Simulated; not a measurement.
# Si4C4O: geometry relaxation (part 1 of 3)

- system: Si4C4O (slab, 9 atoms in the cell)
- method: DFT PBE, scalar-relativistic, plane waves, PAW, PAW set soft_1, spin-polarised

The structure derives from an entry of the Crystallography Open Database. The input holds or restrains some coordinates. Forces given for the steps count only the free coordinates.

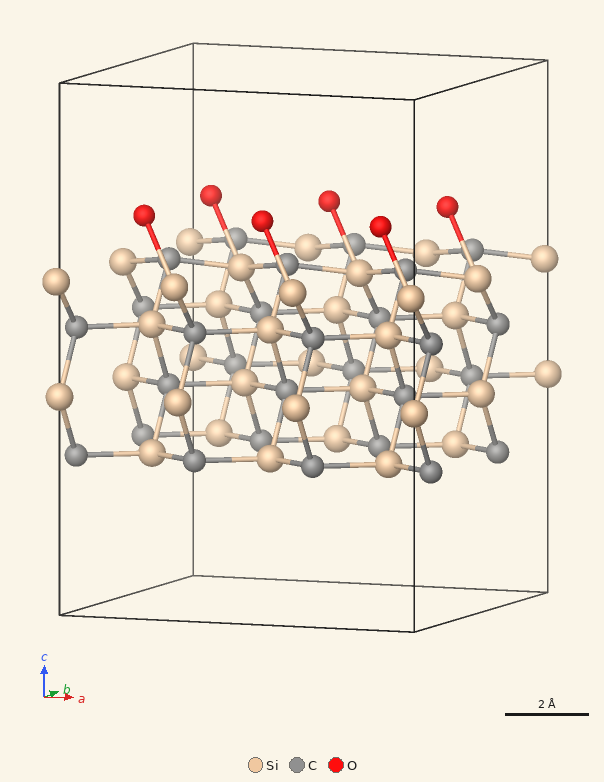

*The structure as given in the input (ball-and-stick view of the 3 × 2 repeat of the cell, with the vacuum cut short, seen slightly off an axis). An atom can appear more than once, as a periodic image.*

### The input
```yaml
crystal:
  lattice:
    - [3.0967389898, 0.0, 0.0]
    - [0.0, 4.3794502785, 0.0]
    - [0.0, 0.0, 20.1332077354]
  atoms:
    - { symbol: Si, position: [0.5, 0.5, 0.1986767361] }
    - { symbol: C, position: [0.0, 0.25, 0.1986767361] }
    - { symbol: Si, position: [0.0, 0.0, 0.2755829855] }
    - { symbol: C, position: [0.5, 0.75, 0.2755829855] }
    - { symbol: Si, position: [0.5, 0.4971399429, 0.3554907314] }
    - { symbol: C, position: [0.0, 0.2559422922, 0.3541649494] }
    - { symbol: Si, position: [0.0, 0.9498901297, 0.4168952609] }
    - { symbol: C, position: [0.5, 0.7547377184, 0.4288043837] }
    - { symbol: O, position: [0.6666666667, 1.0880710517, 0.4986522112], spin: 2.0 }
basis:
  ecutwfc: 420
kpoints:
  mp_grid: { grid: [9, 6, 1] }
hamiltonian:
  xc: pbe
  pseudopotentials: { kind: paw, paw: { folder: soft_1 } }
scf:
  occupations: { method: gaussian, width: 0.05 }
output:
  forces: true
  eigenvalues: true
  populations: true
  write_density: true
  write_potential: true
  elf: true
  volumetric_format: npy
magnetization:
  spin_polarized: true
relax:
  adjacent_minimum: "off"
  f_tol: 0.025
  max_steps: 16
  constraints: [{ sites: [0, 1, 2, 3, 4, 5, 6, 7] }, { sites: [8], fix: xy }]
efield:
  axis: 3
  dipole_correction: true
  ramp_width: 0.04
```

Run as:
```bash
dft run input.yaml --threads 2 --pin off --max-ram 6144MiB --backend cpu --events-out ev --progress --plain --runs-dir out
```

### What the program printed
```
Engine: dft, aarch64-unknown-linux-gnu
Pseudopotentials: kind: paw
Pseudopotential: Si, paw, valence charge 4, recommended cutoff 420 eV (normal), [file]
Pseudopotential: C, paw, valence charge 4, recommended cutoff 420 eV (normal), [file]
Pseudopotential: O, paw, valence charge 6, recommended cutoff 420 eV (normal), [file]
Functional definition: PBE
  parameter kappa = 0.804
  parameter beta = 0.06672455060314922
  exchange = pbe_x(kappa = kappa, mu = beta*pi^2/3)
  correlation = pbe_c(beta = beta)
Crystal: 9 atoms, lattice volume = 273.047 Å³
Basis set: ecut = 420 eV, 5299 PW (Γ), exchange–correlation on 48×60×270 points (8 copies of the dense FFT grid, shifted against one another)
Bands: 29, of which v1, the nominal top of the filled ones, is band 19 counted from 1 (18 counted from 0)
Symmetry: 1 space group operations
k-points: 28 of 54 (time reversal used)
Non-local potential: Si, projectors of the file, l = 0: 2, l = 1: 2, l = 2: 1
Non-local potential: C, projectors of the file, l = 0: 2, l = 1: 2, l = 2: 1
Non-local potential: O, projectors of the file, l = 0: 2, l = 1: 2, l = 2: 1
PAW form: soft (Blöchl's): semilocal exchange-correlation on the pseudo side does not see the compensation charge
PAW one-centre angular grid: Si, 110 points (default); XC on 64 Gauss nodes
PAW one-centre angular grid: C, 110 points (default); XC on 64 Gauss nodes
PAW one-centre angular grid: O, 110 points (default); XC on 64 Gauss nodes
Initial density: superposition of atomic densities (neutral atoms: chi_scale 0, normalization atom)
Starting moments: Σ|m| = 2 μB on 1 of 9 sites
Initial wavefunctions: pseudopotential atomic-orbital guess
Functional: x = pbe(κ = 0.804, μ = 0.2195149727645171), c = pbe(β = 0.06672455060314922)
SCF iter   1: F=—  HF=-4114.752908 eV  |F-HF|=—  |Δ(HF+E_count)|=         —  Δρ=4.52e-2 (↑4.52e-2 ↓4.49e-2)  dr2=3.10e1  dr2_m=2.77e-1  M=2.000 μB ∫|m|=2.083 μB  β_m=0.30  ethr=3.10e-3  p=0.000 e·Å  D=7.46e-7 V/Å  ΔV_dip=-0.00 eV  dr2_dipole=2.70e-2  V_vac-E_F(+/−)=8.89/8.89 eV  ⟨swp⟩=9.6  Hψ=11694  notcnv=0  defer=47
efield: sawtooth ramp at fractional position 0.8287 (placed from the atoms, in the widest stretch of the axis that holds none; the zero of the levels goes with the place), width 0.0400; the density the first Hamiltonian is built on has a dipole p = 0.000 e·Å; the dipole correction subtracts the counter field D = 7.46e-7 V/Å, which shifts the + side's vacuum level by -0.00 eV against the − side's; the planar-averaged density in the ramp window peaks in size at 5.5e-7 e/Å³
preconditioner: auto → Resta (q_TF=auto, 1.964 Å⁻¹)  ε∞=2.4  [insulator: Δε(μ)=0.372 eV  Ē_g=11.912 eV  σ=0.050 eV  W_gap=1.00  n_scr=30 (ndim 8)  ℏωp=13.9 eV  f_vac=0.545  D(μ)=0.00/eV (n_scr^D=0)  ε∞_Penn≈2.4  vacuum switching on, ρ_ref=1.0e-2 e/Å³]
spin=Collinear: Resta preconditioning applied to the charge; magnetization (m = ρ↑ − ρ↓) channel mixes plain (no charge-response kernel on spin).
SCF iter   2: F=—  HF=-4108.650187 eV  |F-HF|=—  |Δ(HF+E_count)|=    6.10e0  Δρ=4.99e-2 (↑1.97e-2 ↓4.99e-2)  dr2=2.54e1  dr2_m=1.45e0  M=0.819 μB ∫|m|=1.087 μB  β_m=0.30  ethr=3.10e-3  p=-0.041 e·Å  D=-2.72e-2 V/Å  ΔV_dip=0.55 eV  dr2_dipole=9.39e0  V_vac-E_F(+/−)=7.42/6.87 eV  ⟨swp⟩=4.9  Hψ=4783  notcnv=0  defer=295  κ⁻¹=1.0e0(r=1)
preconditioner: auto → LDOS  [metal: Δε(μ)=0.011 eV  Ē_g=11.436 eV  σ=0.050 eV  W_gap=0.12  n_scr=30 (ndim 8)  ℏωp=13.9 eV  f_vac=0.548  D(μ)=3.90/eV (n_scr^D=20)]
spin=Collinear: LDOS preconditioning applied to the charge; magnetization (m = ρ↑ − ρ↓) channel mixes plain (no charge-response kernel on spin).
SCF iter   3: F=—  HF=-4108.294889 eV  |F-HF|=—  |Δ(HF+E_count)|=   3.55e-1  Δρ=2.71e-2 (↑1.78e-2 ↓2.71e-2)  dr2=1.15e1  dr2_m=3.37e-1  M=1.074 μB ∫|m|=1.381 μB  β_m=0.30  ethr=3.10e-3  p=-0.053 e·Å  D=-3.54e-2 V/Å  ΔV_dip=0.71 eV  dr2_dipole=3.98e0  V_vac-E_F(+/−)=8.03/7.31 eV  ⟨swp⟩=3.1  Hψ=3038  notcnv=0  defer=237  κ⁻¹=1.8e-2(r=2)
SCF iter   4: F=—  HF=-4107.948468 eV  |F-HF|=—  |Δ(HF+E_count)|=   3.46e-1  Δρ=2.94e-2 (↑1.96e-2 ↓2.94e-2)  dr2=9.45e0  dr2_m=2.08e-1  M=1.999 μB ∫|m|=2.066 μB  β_m=1.00  ethr=3.10e-3  p=-0.153 e·Å  D=-1.01e-1 V/Å  ΔV_dip=2.04 eV  dr2_dipole=9.27e-1  V_vac-E_F(+/−)=8.10/6.06 eV  ⟨swp⟩=3.8  Hψ=3463  notcnv=0  defer=232  κ⁻¹=2.5e-3(r=3)
SCF iter   5: F=—  HF=-4106.969606 eV  |F-HF|=—  |Δ(HF+E_count)|=   9.79e-1  Δρ=1.10e-2 (↑1.10e-2 ↓8.76e-3)  dr2=1.85e0  dr2_m=1.37e-1  M=1.733 μB ∫|m|=1.850 μB  β_m=0.30  ethr=3.10e-3  p=-0.178 e·Å  D=-1.18e-1 V/Å  ΔV_dip=2.38 eV  dr2_dipole=6.25e-1  V_vac-E_F(+/−)=7.67/5.28 eV  ⟨swp⟩=3.5  Hψ=3718  notcnv=0  defer=277  κ⁻¹=2.1e-3(r=4)
SCF iter   6: F=—  HF=-4106.973186 eV  |F-HF|=—  |Δ(HF+E_count)|=   3.58e-3  Δρ=8.61e-3 (↑8.37e-3 ↓8.61e-3)  dr2=6.54e-1  dr2_m=1.22e-1  M=1.606 μB ∫|m|=1.732 μB  β_m=0.30  ethr=3.10e-3  p=-0.168 e·Å  D=-1.11e-1 V/Å  ΔV_dip=2.24 eV  dr2_dipole=1.52e-1  V_vac-E_F(+/−)=7.70/5.47 eV  ⟨swp⟩=1.2  Hψ=1945  notcnv=0  defer=264  κ⁻¹=1.8e-4(r=5)
SCF iter   7: F=—  HF=-4107.003084 eV  |F-HF|=—  |Δ(HF+E_count)|=   2.99e-2  Δρ=1.04e-2 (↑5.86e-3 ↓1.04e-2)  dr2=5.78e-1  dr2_m=1.46e-1  M=1.379 μB ∫|m|=1.548 μB  β_m=0.30  ethr=1.72e-3  p=-0.173 e·Å  D=-1.15e-1 V/Å  ΔV_dip=2.31 eV  dr2_dipole=2.29e-1  V_vac-E_F(+/−)=7.66/5.35 eV  ⟨swp⟩=2.3  Hψ=1690  notcnv=0  defer=264  κ⁻¹=8.2e-5(r=6)
SCF iter   8: F=—  HF=-4107.037349 eV  |F-HF|=—  |Δ(HF+E_count)|=   3.43e-2  Δρ=8.83e-3 (↑4.54e-3 ↓8.83e-3)  dr2=5.12e-1  dr2_m=9.72e-2  M=1.282 μB ∫|m|=1.508 μB  β_m=0.30  ethr=1.52e-3  p=-0.179 e·Å  D=-1.18e-1 V/Å  ΔV_dip=2.39 eV  dr2_dipole=2.27e-1  V_vac-E_F(+/−)=7.73/5.34 eV  ⟨swp⟩=1.3  Hψ=2000  notcnv=0  defer=253  κ⁻¹=2.0e-5(r=7)
SCF iter   9: F=—  HF=-4107.049495 eV  |F-HF|=—  |Δ(HF+E_count)|=   1.21e-2  Δρ=6.37e-3 (↑3.45e-3 ↓6.37e-3)  dr2=8.78e-2  dr2_m=5.61e-2  M=1.255 μB ∫|m|=1.502 μB  β_m=0.30  ethr=1.35e-3  p=-0.189 e·Å  D=-1.25e-1 V/Å  ΔV_dip=2.52 eV  dr2_dipole=3.14e-2  V_vac-E_F(+/−)=7.81/5.29 eV  ⟨swp⟩=1.1  Hψ=1470  notcnv=0  defer=252  κ⁻¹=3.5e-6(r=8)
SCF iter  10: F=—  HF=-4107.063275 eV  |F-HF|=—  |Δ(HF+E_count)|=   1.38e-2  Δρ=5.63e-3 (↑3.21e-3 ↓5.63e-3)  dr2=2.53e-1  dr2_m=4.14e-2  M=1.157 μB ∫|m|=1.496 μB  β_m=0.30  ethr=2.31e-4  p=-0.193 e·Å  D=-1.28e-1 V/Å  ΔV_dip=2.58 eV  dr2_dipole=1.14e-1  V_vac-E_F(+/−)=7.85/5.27 eV  ⟨swp⟩=1.6  Hψ=1603  notcnv=0  defer=257  κ⁻¹=5.7e-6(r=8)
SCF iter  11: F=—  HF=-4107.065748 eV  |F-HF|=—  |Δ(HF+E_count)|=   2.47e-3  Δρ=2.61e-3 (↑2.61e-3 ↓1.80e-3)  dr2=1.44e-2  dr2_m=1.02e-2  M=1.269 μB ∫|m|=1.512 μB  β_m=1.00  ethr=2.31e-4  p=-0.208 e·Å  D=-1.38e-1 V/Å  ΔV_dip=2.77 eV  dr2_dipole=2.80e-3  V_vac-E_F(+/−)=7.94/5.16 eV  ⟨swp⟩=2.5  Hψ=1830  notcnv=0  defer=257  κ⁻¹=6.7e-6(r=8)
SCF iter  12: F=—  HF=-4107.079268 eV  |F-HF|=—  |Δ(HF+E_count)|=   1.35e-2  Δρ=4.34e-3 (↑2.22e-3 ↓4.34e-3)  dr2=2.12e-1  dr2_m=1.80e-2  M=1.042 μB ∫|m|=1.473 μB  β_m=0.30  ethr=3.79e-5  p=-0.204 e·Å  D=-1.35e-1 V/Å  ΔV_dip=2.72 eV  dr2_dipole=8.66e-2  V_vac-E_F(+/−)=7.89/5.17 eV  ⟨swp⟩=2.0  Hψ=3139  notcnv=0  defer=259  κ⁻¹=1.5e-5(r=8)
SCF iter  13: F=—  HF=-4107.082759 eV  |F-HF|=—  |Δ(HF+E_count)|=   3.49e-3  Δρ=3.76e-3 (↑1.90e-3 ↓3.76e-3)  dr2=1.70e-1  dr2_m=1.25e-2  M=1.019 μB ∫|m|=1.468 μB  β_m=1.20  ethr=3.79e-5  p=-0.207 e·Å  D=-1.37e-1 V/Å  ΔV_dip=2.77 eV  dr2_dipole=6.89e-2  V_vac-E_F(+/−)=7.91/5.15 eV  ⟨swp⟩=1.3  Hψ=1536  notcnv=0  defer=255
Mixer restart at iter 13: flushing history
spin-set hold released at iteration 13 (site moments contracting): the magnetisation degrees of freedom join the quasi-Newton model from the next iteration; the mixer history was flushed
SCF iter  14: F=—  HF=-4107.087601 eV  |F-HF|=—  |Δ(HF+E_count)|=   4.84e-3  Δρ=2.11e-3 (↑2.11e-3 ↓2.02e-3)  dr2=1.74e-1  dr2_m=1.03e-3  M=1.000 μB ∫|m|=1.519 μB  β_m=0.38  ethr=3.79e-5  p=-0.211 e·Å  D=-1.40e-1 V/Å  ΔV_dip=2.82 eV  dr2_dipole=6.94e-2  V_vac-E_F(+/−)=7.90/5.09 eV  ⟨swp⟩=2.0  Hψ=2570  notcnv=0  defer=255
density mixer auto → msr1: a metal under ldos (density of states about μ 0.97 of a free-electron gas's, 30 screened modes)
SCF iter  15: F=—  HF=-4107.083792 eV  |F-HF|=—  |Δ(HF+E_count)|=   3.81e-3  Δρ=1.20e-3 (↑1.20e-3 ↓9.56e-4)  dr2=4.50e-2  dr2_m=7.96e-4  M=1.000 μB ∫|m|=1.509 μB  β_m=0.53  ethr=3.79e-5  p=-0.219 e·Å  D=-1.45e-1 V/Å  ΔV_dip=2.92 eV  dr2_dipole=1.81e-2  V_vac-E_F(+/−)=7.98/5.06 eV  ⟨swp⟩=1.8  Hψ=1649  notcnv=0  defer=255
SCF iter  16: F=—  HF=-4107.085751 eV  |F-HF|=—  |Δ(HF+E_count)|=   1.96e-3  Δρ=6.37e-4 (↑6.06e-4 ↓6.37e-4)  dr2=2.26e-3  dr2_m=7.06e-4  M=1.001 μB ∫|m|=1.495 μB  β_m=0.69  ethr=3.79e-5  p=-0.224 e·Å  D=-1.48e-1 V/Å  ΔV_dip=2.99 eV  dr2_dipole=3.83e-4  V_vac-E_F(+/−)=8.03/5.04 eV  ⟨swp⟩=1.8  Hψ=1701  notcnv=0  defer=256
SCF iter  17: F=—  HF=-4107.087509 eV  |F-HF|=—  |Δ(HF+E_count)|=   1.76e-3  Δρ=3.61e-4 (↑3.61e-4 ↓3.56e-4)  dr2=1.45e-3  dr2_m=2.07e-4  M=1.000 μB ∫|m|=1.494 μB  β_m=0.80  ethr=5.94e-6  p=-0.224 e·Å  D=-1.49e-1 V/Å  ΔV_dip=2.99 eV  dr2_dipole=4.85e-4  V_vac-E_F(+/−)=8.02/5.03 eV  ⟨swp⟩=2.1  Hψ=2776  notcnv=0  defer=254
SCF iter  18: F=—  HF=-4107.087753 eV  |F-HF|=—  |Δ(HF+E_count)|=   2.43e-4  Δρ=1.62e-4 (↑1.62e-4 ↓1.35e-4)  dr2=7.96e-4  dr2_m=2.85e-5  M=1.000 μB ∫|m|=1.492 μB  β_m=0.79  ethr=3.81e-6  p=-0.223 e·Å  D=-1.48e-1 V/Å  ΔV_dip=2.97 eV  dr2_dipole=2.73e-4  V_vac-E_F(+/−)=8.01/5.04 eV  ⟨swp⟩=2.8  Hψ=2533  notcnv=0  defer=254
SCF iter  19: F=—  HF=-4107.087728 eV  |F-HF|=—  |Δ(HF+E_count)|=   2.43e-5  Δρ=5.64e-5 (↑4.99e-5 ↓5.64e-5)  dr2=5.29e-5  dr2_m=1.51e-6  M=1.000 μB ∫|m|=1.494 μB  β_m=0.85  ethr=2.10e-6  p=-0.222 e·Å  D=-1.47e-1 V/Å  ΔV_dip=2.96 eV  dr2_dipole=8.18e-6  V_vac-E_F(+/−)=8.00/5.04 eV  ⟨swp⟩=1.3  Hψ=1538  notcnv=0  defer=249
SCF iter  20: F=—  HF=-4107.087733 eV  |F-HF|=—  |Δ(HF+E_count)|=   4.98e-6  Δρ=4.22e-5 (↑4.22e-5 ↓2.27e-5)  dr2=1.31e-5  dr2_m=1.57e-6  M=1.000 μB ∫|m|=1.496 μB  β_m=0.93  ethr=4.11e-8  p=-0.222 e·Å  D=-1.47e-1 V/Å  ΔV_dip=2.96 eV  dr2_dipole=4.26e-6  V_vac-E_F(+/−)=8.00/5.04 eV  ⟨swp⟩=27.3  Hψ=21570  notcnv=0
SCF iter  21: F=—  HF=-4107.087738 eV  |F-HF|=—  |Δ(HF+E_count)|=   4.97e-6  Δρ=2.82e-5 (↑2.82e-5 ↓1.02e-5)  dr2=7.70e-6  dr2_m=6.60e-7  M=1.000 μB ∫|m|=1.497 μB  β_m=0.93  ethr=3.46e-8  p=-0.222 e·Å  D=-1.47e-1 V/Å  ΔV_dip=2.96 eV  dr2_dipole=3.16e-6  V_vac-E_F(+/−)=8.00/5.04 eV  ⟨swp⟩=18.1  Hψ=15748  notcnv=0
SCF iter  22: F=-4107.087737 eV  HF=-4107.087740 eV  |F-HF|=2.84e-6  |Δ(HF+E_count)|=   1.46e-6  Δρ=1.80e-5 (↑1.80e-5 ↓5.99e-6)  dr2=2.97e-6  dr2_m=2.33e-7  M=1.000 μB ∫|m|=1.499 μB  ethr=2.03e-8  p=-0.222 e·Å  D=-1.47e-1 V/Å  ΔV_dip=2.96 eV  dr2_dipole=6.45e-7  V_vac-E_F(+/−)=8.00/5.04 eV  ⟨swp⟩=16.8  Hψ=15075  notcnv=0
SCF 1 converged in 22 iterations: F = -4107.087737 eV  dr2 = 2.97e-6
  greatest PAW one-centre occupation: 0.888 electrons in one spin orbital (limit 2), on the O atom at site 8 (counted from 0), in its partial waves of l = 0
relax step   1: F+E_penalty+E_count = -4107.08773693 eV  Δ(F+E_penalty+E_count) = +0.000e0 eV  max|allowed force component| = 2.754e0 eV/Å  Δτ_max = 0.0000 Å  (22 SCF iters, dr2 threshold 1.56e-5 eV, accepted)
Initial density: handed on by an earlier stage of this run
Starting moments: Σ|m| = 2 μB on 1 of 9 sites; this step starts from the density that it was given
Initial wavefunctions: those handed on with the density
iter 1 solved again at ethr=4.77e-4 eV; its pass at ethr=3.10e-3 eV (dr2=1.81e-1 eV) is discarded
```

The PBE relaxation behind this (9 atoms in its input) took 8.1 min of wall time on 2 threads of Arm Neoverse V1, with a peak memory of 0.69 GiB. The host was shared, and the program was a development build.
